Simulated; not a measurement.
**Ga$_{4}$N$_{4}$O: single-point calculation (part 1 of 2)**

Ga$_{4}$N$_{4}$O (slab, 9 atoms in the cell), computed with DFT, PBE, plane waves, PAW, PAW set soft_1, spin-polarised.

The structure derives from an entry of the Crystallography Open Database. Figures and captions count atoms from 1; the log counts them from 0 in places.

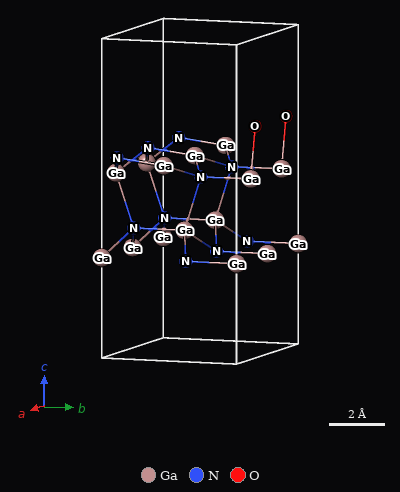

**Figure 1.** The structure as given in the input (ball-and-stick view of the 2 × 1 repeat of the cell, with the vacuum cut short, seen slightly off an axis).

### Input
```yaml
crystal:
  lattice:
    - [3.2186527257, 0.0, 0.0]
    - [0.0, 5.2434880734, 0.0]
    - [0.0, 0.0, 19.19107783]
  atoms:
    - { symbol: Ga, position: [0.0, 0.0008659249, 0.2084301901] }
    - { symbol: "N", position: [0.0, 0.6241340751, 0.2084301901] }
    - { symbol: Ga, position: [0.5, 0.5008659249, 0.2568456578] }
    - { symbol: "N", position: [0.5, 0.1241340751, 0.2568456578] }
    - { symbol: Ga, position: [0.5, 0.9918618155, 0.3610150163] }
    - { symbol: "N", position: [0.5, 0.6214454683, 0.3602829984] }
    - { symbol: Ga, position: [0.0, 0.4623164214, 0.3897090821] }
    - { symbol: "N", position: [0.0, 0.115521964, 0.4007632035] }
    - { symbol: O, position: [0.1666666667, 0.9488552974, 0.4544579401], spin: 2.0 }
basis:
  precision: f64
kpoints:
  mp_grid: { grid: [8, 5, 1] }
hamiltonian:
  xc: pbe
  pseudopotentials: { kind: paw, paw: { folder: soft_1 } }
scf:
  occupations: { method: gaussian, width: 0.05 }
  eigensolver: { kind: davidson }
output:
  forces: true
  eigenvalues: true
magnetization:
  spin_polarized: true
efield:
  axis: 3
  dipole_correction: true
  ramp_width: 0.04
accuracy: high
```

Run on 4 threads of Arm Neoverse N1, 98 GiB of memory available, shared host.

Launch command:
```bash
dft run input.yaml --threads 4 --pin off --max-ram 12288MiB --backend cpu --events-out ev --progress --plain --runs-dir out
```

### The program's output
```
Engine: dft, aarch64-unknown-linux-gnu
Pseudopotentials: kind: paw
Pseudopotential: Ga, paw, valence charge 13, recommended cutoff 420 eV (normal), [file]
Pseudopotential: N, paw, valence charge 5, recommended cutoff 420 eV (normal), [file]
Pseudopotential: O, paw, valence charge 6, recommended cutoff 420 eV (normal), [file]
Functional definition: PBE
  parameter kappa = 0.804
  parameter beta = 0.06672455060314922
  exchange = pbe_x(kappa = kappa, mu = beta*pi^2/3)
  correlation = pbe_c(beta = beta)
Crystal: 9 atoms, lattice volume = 323.887 Å³
Basis set: ecut = 420 eV, 6387 PW (Γ), exchange–correlation on 50×90×300 points (8 copies of the dense FFT grid, shifted against one another)
Bands: 49, of which v1, the nominal top of the filled ones, is band 39 counted from 1 (38 counted from 0)
Symmetry: 1 space group operations
k-points: 21 of 40 (time reversal used)
Non-local potential: Ga, projectors of the file, l = 0: 2, l = 1: 2, l = 2: 3, l = 3: 1
Non-local potential: N, projectors of the file, l = 0: 2, l = 1: 2, l = 2: 1
Non-local potential: O, projectors of the file, l = 0: 2, l = 1: 2, l = 2: 1
PAW form: soft (Blöchl's): semilocal exchange-correlation on the pseudo side does not see the compensation charge
PAW one-centre angular grid: Ga, 590 points (default); XC on 64 Gauss nodes
PAW one-centre angular grid: N, 110 points (default); XC on 64 Gauss nodes
PAW one-centre angular grid: O, 110 points (default); XC on 64 Gauss nodes
Initial density: superposition of atomic densities (neutral atoms: chi_scale 0, normalization atom)
Starting moments: Σ|m| = 2 μB on 1 of 9 sites
Initial wavefunctions: pseudopotential atomic-orbital guess
Functional: x = pbe(κ = 0.804, μ = 0.2195149727645171), c = pbe(β = 0.06672455060314922)
iter 1 solved again at ethr=4.27e-2 eV; its pass at ethr=1.00e-1 eV (dr2=3.33e1 eV) is discarded
SCF iter   1: F=—  HF=-17239.919871 eV  |F-HF|=—  |Δ(HF+E_count)|=         —  Δρ=6.24e-2 (↑4.75e-2 ↓6.24e-2)  dr2=3.32e1  dr2_m=2.70e0  M=0.000 μB ∫|m|=0.472 μB  β_m=0.30  ethr=4.27e-2  p=-0.000 e·Å  D=-3.24e-6 V/Å  ΔV_dip=0.00 eV  dr2_dipole=3.12e-1  V_vac-E_F(+/−)=7.76/7.76 eV  ⟨swp⟩=2.4  Hψ=10078  notcnv=0
efield: sawtooth ramp at fractional position 0.8114 (placed from the atoms, in the widest stretch of the axis that holds none; the zero of the levels goes with the place), width 0.0400; the density the first Hamiltonian is built on has a dipole p = -0.000 e·Å; the dipole correction subtracts the counter field D = -3.24e-6 V/Å, which shifts the + side's vacuum level by +0.00 eV against the − side's; the planar-averaged density in the ramp window peaks in size at 5.1e-6 e/Å³
preconditioner: auto → Resta (q_TF=auto, 2.152 Å⁻¹)  ε∞=2.4  [insulator: Δε(μ)=1.176 eV  Ē_g=15.400 eV  σ=0.050 eV  W_gap=1.00  n_scr=44 (ndim 8)  ℏωp=18.2 eV  f_vac=0.612  D(μ)=0.00/eV (n_scr^D=0)  ε∞_Penn≈2.4  vacuum switching on, ρ_ref=1.7e-2 e/Å³]
spin=Collinear: Resta preconditioning applied to the charge; magnetization (m = ρ↑ − ρ↓) channel mixes plain (no charge-response kernel on spin).
SCF iter   2: F=—  HF=-17232.419391 eV  |F-HF|=—  |Δ(HF+E_count)|=    7.50e0  Δρ=2.91e-2 (↑2.67e-2 ↓2.91e-2)  dr2=4.34e0  dr2_m=1.27e0  M=0.050 μB ∫|m|=0.479 μB  β_m=0.30  ethr=4.25e-2  p=-0.171 e·Å  D=-9.57e-2 V/Å  ΔV_dip=1.84 eV  dr2_dipole=4.31e-3  V_vac-E_F(+/−)=7.19/5.35 eV  ⟨swp⟩=4.9  Hψ=4850  notcnv=0  defer=51  κ⁻¹=1.0e0(r=1)
SCF iter   3: F=—  HF=-17231.914478 eV  |F-HF|=—  |Δ(HF+E_count)|=   5.05e-1  Δρ=1.92e-2 (↑1.92e-2 ↓1.81e-2)  dr2=6.78e-1  dr2_m=7.01e-1  M=0.050 μB ∫|m|=0.419 μB  β_m=0.30  ethr=5.56e-3  p=-0.165 e·Å  D=-9.23e-2 V/Å  ΔV_dip=1.77 eV  dr2_dipole=4.24e-3  V_vac-E_F(+/−)=6.55/4.77 eV  ⟨swp⟩=6.5  Hψ=5669  notcnv=0  defer=47  κ⁻¹=2.3e-2(r=2)
SCF iter   4: F=—  HF=-17232.002400 eV  |F-HF|=—  |Δ(HF+E_count)|=   8.79e-2  Δρ=1.30e-2 (↑1.28e-2 ↓1.30e-2)  dr2=1.91e-1  dr2_m=4.15e-1  M=0.045 μB ∫|m|=0.331 μB  β_m=0.30  ethr=8.69e-4  p=-0.141 e·Å  D=-7.88e-2 V/Å  ΔV_dip=1.51 eV  dr2_dipole=3.17e-3  V_vac-E_F(+/−)=6.37/4.86 eV  ⟨swp⟩=4.5  Hψ=4513  notcnv=0  defer=81  κ⁻¹=3.0e-3(r=3)
SCF iter   5: F=—  HF=-17232.084261 eV  |F-HF|=—  |Δ(HF+E_count)|=   8.19e-2  Δρ=9.94e-3 (↑9.94e-3 ↓7.75e-3)  dr2=4.66e-2  dr2_m=2.27e-1  M=0.050 μB ∫|m|=0.297 μB  β_m=0.30  ethr=2.46e-4  p=-0.166 e·Å  D=-9.29e-2 V/Å  ΔV_dip=1.78 eV  dr2_dipole=7.68e-3  V_vac-E_F(+/−)=6.20/4.42 eV  ⟨swp⟩=5.3  Hψ=5054  notcnv=0  defer=102  κ⁻¹=1.1e-3(r=4)
SCF iter   6: F=—  HF=-17232.126870 eV  |F-HF|=—  |Δ(HF+E_count)|=   4.26e-2  Δρ=7.81e-3 (↑6.82e-3 ↓7.81e-3)  dr2=3.37e-2  dr2_m=1.56e-1  M=0.020 μB ∫|m|=0.218 μB  β_m=0.30  ethr=5.98e-5  p=-0.146 e·Å  D=-8.14e-2 V/Å  ΔV_dip=1.56 eV  dr2_dipole=9.09e-3  V_vac-E_F(+/−)=6.23/4.67 eV  ⟨swp⟩=6.5  Hψ=5337  notcnv=0  defer=68  κ⁻¹=4.5e-4(r=5)
SCF iter   7: F=—  HF=-17232.153832 eV  |F-HF|=—  |Δ(HF+E_count)|=   2.70e-2  Δρ=5.60e-3 (↑5.60e-3 ↓5.04e-3)  dr2=6.60e-3  dr2_m=8.33e-2  M=0.044 μB ∫|m|=0.196 μB  β_m=0.36  ethr=4.32e-5  p=-0.167 e·Å  D=-9.36e-2 V/Å  ΔV_dip=1.80 eV  dr2_dipole=1.60e-3  V_vac-E_F(+/−)=6.29/4.49 eV  ⟨swp⟩=5.8  Hψ=4970  notcnv=0  defer=107
Mixer restart at iter 7: flushing history
spin-set hold released at iteration 7 (site moments contracting): the magnetisation degrees of freedom join the quasi-Newton model from the next iteration; the mixer history was flushed
SCF iter   8: F=—  HF=-17232.172355 eV  |F-HF|=—  |Δ(HF+E_count)|=   1.85e-2  Δρ=4.65e-3 (↑3.76e-3 ↓4.65e-3)  dr2=1.23e-2  dr2_m=5.21e-2  M=0.013 μB ∫|m|=0.147 μB  β_m=0.33  ethr=8.46e-6  p=-0.157 e·Å  D=-8.77e-2 V/Å  ΔV_dip=1.68 eV  dr2_dipole=3.48e-3  V_vac-E_F(+/−)=6.27/4.59 eV  ⟨swp⟩=4.7  Hψ=4644  notcnv=0  defer=49  κ⁻¹=1.0e0(r=1)
density mixer auto → broyden: gapped, with many states about μ (density of states about μ 0.57 of a free-electron gas's, 44 screened modes)
SCF iter   9: F=—  HF=-17232.179401 eV  |F-HF|=—  |Δ(HF+E_count)|=   7.05e-3  Δρ=3.49e-3 (↑3.49e-3 ↓3.04e-3)  dr2=3.00e-3  dr2_m=3.13e-2  M=0.029 μB ∫|m|=0.136 μB  β_m=0.30  ethr=8.46e-6  p=-0.168 e·Å  D=-9.41e-2 V/Å  ΔV_dip=1.81 eV  dr2_dipole=8.22e-4  V_vac-E_F(+/−)=6.32/4.52 eV  ⟨swp⟩=4.4  Hψ=4422  notcnv=0  defer=58  κ⁻¹=9.4e-2(r=2)
SCF iter  10: F=—  HF=-17232.195299 eV  |F-HF|=—  |Δ(HF+E_count)|=   1.59e-2  Δρ=5.20e-4 (↑5.20e-4 ↓3.90e-4)  dr2=3.23e-4  dr2_m=5.47e-4  M=0.005 μB ∫|m|=0.039 μB  β_m=0.30  ethr=3.84e-6  p=-0.169 e·Å  D=-9.43e-2 V/Å  ΔV_dip=1.81 eV  dr2_dipole=1.18e-5  V_vac-E_F(+/−)=6.36/4.54 eV  ⟨swp⟩=5.6  Hψ=5836  notcnv=0  defer=16  κ⁻¹=4.1e-3(r=3)
SCF iter  11: F=—  HF=-17232.195899 eV  |F-HF|=—  |Δ(HF+E_count)|=   6.01e-4  Δρ=2.97e-4 (↑2.79e-4 ↓2.97e-4)  dr2=5.56e-5  dr2_m=2.27e-4  M=0.003 μB ∫|m|=0.026 μB  β_m=0.30  ethr=4.14e-7  p=-0.169 e·Å  D=-9.44e-2 V/Å  ΔV_dip=1.81 eV  dr2_dipole=9.06e-7  V_vac-E_F(+/−)=6.36/4.54 eV  ⟨swp⟩=4.1  Hψ=4363  notcnv=0  defer=9  κ⁻¹=1.8e-3(r=4)
SCF iter  12: F=—  HF=-17232.196297 eV  |F-HF|=—  |Δ(HF+E_count)|=   3.98e-4  Δρ=1.67e-4 (↑1.57e-4 ↓1.67e-4)  dr2=1.06e-5  dr2_m=7.44e-5  M=0.002 μB ∫|m|=0.015 μB  β_m=0.30  ethr=7.13e-8  p=-0.169 e·Å  D=-9.46e-2 V/Å  ΔV_dip=1.82 eV  dr2_dipole=5.59e-8  V_vac-E_F(+/−)=6.36/4.54 eV  ⟨swp⟩=4.9  Hψ=5068  notcnv=0  κ⁻¹=3.3e-4(r=5)
SCF iter  13: F=—  HF=-17232.196451 eV  |F-HF|=—  |Δ(HF+E_count)|=   1.54e-4  Δρ=5.11e-5 (↑5.11e-5 ↓4.01e-5)  dr2=3.20e-6  dr2_m=5.38e-6  M=0.000 μB ∫|m|=0.005 μB  β_m=0.38  ethr=1.36e-8  p=-0.170 e·Å  D=-9.48e-2 V/Å  ΔV_dip=1.82 eV  dr2_dipole=2.81e-7  V_vac-E_F(+/−)=6.36/4.54 eV  ⟨swp⟩=5.0  Hψ=6249  notcnv=0  κ⁻¹=2.9e-5(r=6)
SCF iter  14: F=—  HF=-17232.196456 eV  |F-HF|=—  |Δ(HF+E_count)|=   4.33e-6  Δρ=3.08e-5 (↑3.08e-5 ↓2.59e-5)  dr2=9.67e-7  dr2_m=2.06e-6  M=0.000 μB ∫|m|=0.003 μB  β_m=0.75  ethr=4.10e-9  p=-0.170 e·Å  D=-9.47e-2 V/Å  ΔV_dip=1.82 eV  dr2_dipole=6.99e-8  V_vac-E_F(+/−)=6.36/4.54 eV  ⟨swp⟩=3.5  Hψ=4295  notcnv=0  κ⁻¹=1.2e-5(r=7)
iter 15 solved again at ethr=9.48e-11 eV; its pass at ethr=1.24e-9 eV (dr2=7.40e-8 eV) is discarded
SCF iter  15: F=—  HF=-17232.196459 eV  |F-HF|=—  |Δ(HF+E_count)|=   3.34e-6  Δρ=9.46e-6 (↑8.32e-6 ↓9.46e-6)  dr2=7.45e-8  dr2_m=2.14e-7  M=0.000 μB ∫|m|=0.001 μB  β_m=0.31  ethr=9.48e-11  p=-0.170 e·Å  D=-9.47e-2 V/Å  ΔV_dip=1.82 eV  dr2_dipole=3.94e-12  V_vac-E_F(+/−)=6.36/4.54 eV  ⟨swp⟩=3.2  Hψ=9339  notcnv=0  κ⁻¹=3.9e-7(r=8)
SCF iter  16: F=—  HF=-17232.196459 eV  |F-HF|=—  |Δ(HF+E_count)|=   2.57e-7  Δρ=5.04e-6 (↑4.52e-6 ↓5.04e-6)  dr2=4.55e-8  dr2_m=5.92e-8  M=0.000 μB ∫|m|=0.001 μB  β_m=0.30  ethr=9.48e-11  p=-0.170 e·Å  D=-9.47e-2 V/Å  ΔV_dip=1.82 eV  dr2_dipole=5.84e-9  V_vac-E_F(+/−)=6.36/4.54 eV  ⟨swp⟩=4.7  Hψ=5109  notcnv=0  κ⁻¹=1.0e-6(r=8)
SCF iter  17: F=—  HF=-17232.196459 eV  |F-HF|=—  |Δ(HF+E_count)|=   1.20e-7  Δρ=1.75e-6 (↑1.48e-6 ↓1.75e-6)  dr2=1.73e-8  dr2_m=5.17e-9  M=0.000 μB ∫|m|=0.000 μB  β_m=0.50  ethr=5.84e-11  p=-0.170 e·Å  D=-9.47e-2 V/Å  ΔV_dip=1.82 eV  dr2_dipole=4.08e-9  V_vac-E_F(+/−)=6.36/4.54 eV  ⟨swp⟩=4.0  Hψ=5184  notcnv=0  κ⁻¹=1.8e-7(r=8)
SCF iter  18: F=—  HF=-17232.196459 eV  |F-HF|=—  |Δ(HF+E_count)|=   6.79e-9  Δρ=8.74e-7 (↑7.09e-7 ↓8.74e-7)  dr2=1.10e-9  dr2_m=1.52e-9  M=0.000 μB ∫|m|=0.000 μB  β_m=0.44  ethr=2.21e-11  p=-0.170 e·Å  D=-9.47e-2 V/Å  ΔV_dip=1.82 eV  dr2_dipole=6.08e-12  V_vac-E_F(+/−)=6.36/4.54 eV  ⟨swp⟩=3.0  Hψ=3896  notcnv=0  κ⁻¹=3.4e-6(r=8)
SCF iter  19: F=—  HF=-17232.196459 eV  |F-HF|=—  |Δ(HF+E_count)|=   4.97e-9  Δρ=3.06e-7 (↑2.83e-7 ↓3.06e-7)  dr2=9.47e-11  dr2_m=2.26e-10  M=0.000 μB ∫|m|=0.000 μB  β_m=1.20  ethr=1.41e-12  p=-0.170 e·Å  D=-9.47e-2 V/Å  ΔV_dip=1.82 eV  dr2_dipole=3.59e-12  V_vac-E_F(+/−)=6.36/4.54 eV  ⟨swp⟩=4.1  Hψ=5556  notcnv=0  κ⁻¹=2.3e-6(r=8)
SCF iter  20: F=-17232.196459 eV  HF=-17232.196459 eV  |F-HF|=3.13e-10  |Δ(HF+E_count)|=  9.20e-10  Δρ=6.40e-8 (↑5.92e-8 ↓6.40e-8)  dr2=2.26e-11  dr2_m=3.25e-12  M=0.000 μB ∫|m|=0.000 μB  ethr=1.00e-12  p=-0.170 e·Å  D=-9.47e-2 V/Å  ΔV_dip=1.82 eV  dr2_dipole=3.47e-14  V_vac-E_F(+/−)=6.36/4.54 eV  ⟨swp⟩=4.0  Hψ=4217  notcnv=0
SCF 1 converged in 20 iterations: F = -17232.196459 eV  dr2 = 2.26e-11
  Residual-converged pass: ⟨swp⟩=1.6  Hψ=2130  notcnv=0  max |occ|·‖R‖ = 6.7e-6 eV (tolerance 6.7e-6 eV)  dr2=2.26e-11  dr2_m=3.28e-12  dr2_onsite=1.51e-10  max |Δocc| = 5.5e-14
  greatest PAW one-centre occupation: 0.996 electrons in one spin orbital (limit 2), on the Ga atom at site 4 (counted from 0), in its partial waves of l = 2
```
